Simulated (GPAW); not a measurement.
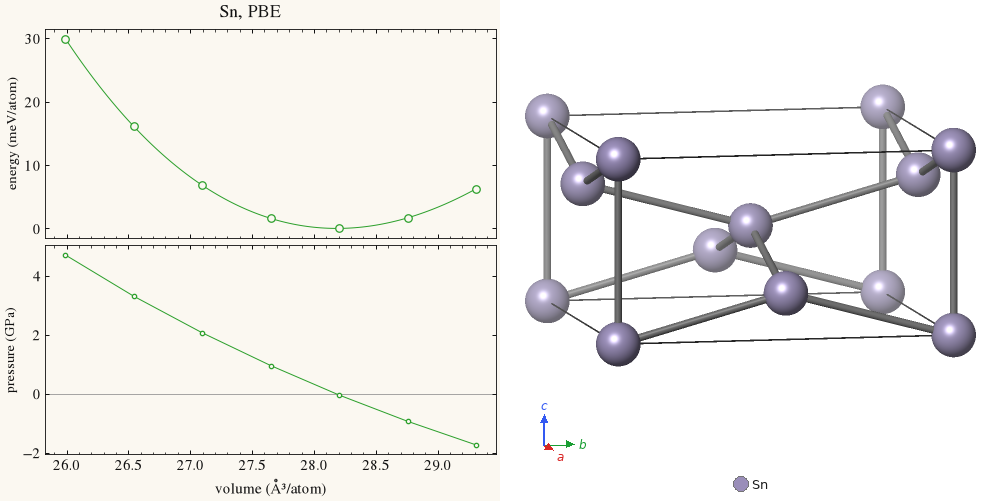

Computed with GPAW 26.7.0: PAW DFT in plane waves, on a grid or in atomic orbitals, no spin polarisation; energies at scaled volumes of the given cell, shape and fractions fixed, counted from the fit's minimum, third-order Birch-Murnaghan fit. Level: PBE.

```
         setting                                                value
          k mesh                                                7×7×7
     occupations                                          Fermi–Dirac
  smearing width                                              0.05 eV
      potentials  PAW data sets made by gpaw setup for the functional
     wave cutoff                                               600 eV
program settings                                             basis pw
```

Cell as given: a = 4.455 Å, b = 4.455 Å, c = 4.455 Å, α = 97.40°, β = 97.40°, γ = 137.92°; 2 atoms.

Caption: Energy and pressure against volume for Sn, space group I4_1/amd (No. 141). The conventional cell is drawn beside the plot.

A third-order Birch–Murnaghan fit gives V0 = 28.19 Å³/atom, B0 = 48.1 GPa and B′ = 4.7. The energy is 29.95 meV/atom at volume 25.99 Å³/atom and 6.24 meV/atom at 29.31 Å³/atom; the lowest computed point is at volume 28.20 Å³/atom (0.00 meV/atom), in a single well. The pressure falls from 4.70 GPa at volume 25.99 Å³/atom to −1.74 GPa at 29.31 Å³/atom, and changes sign near 28.18 Å³/atom.

Note: shape and atomic fractions are frozen while scaling, which makes layered, chain and framework solids too stiff.

Cost: the PBE equation of state behind this (2 atoms in its input) needed 4.1 min of wall time on one thread of Arm Neoverse V1. The host was shared with other jobs, which can slow a run.
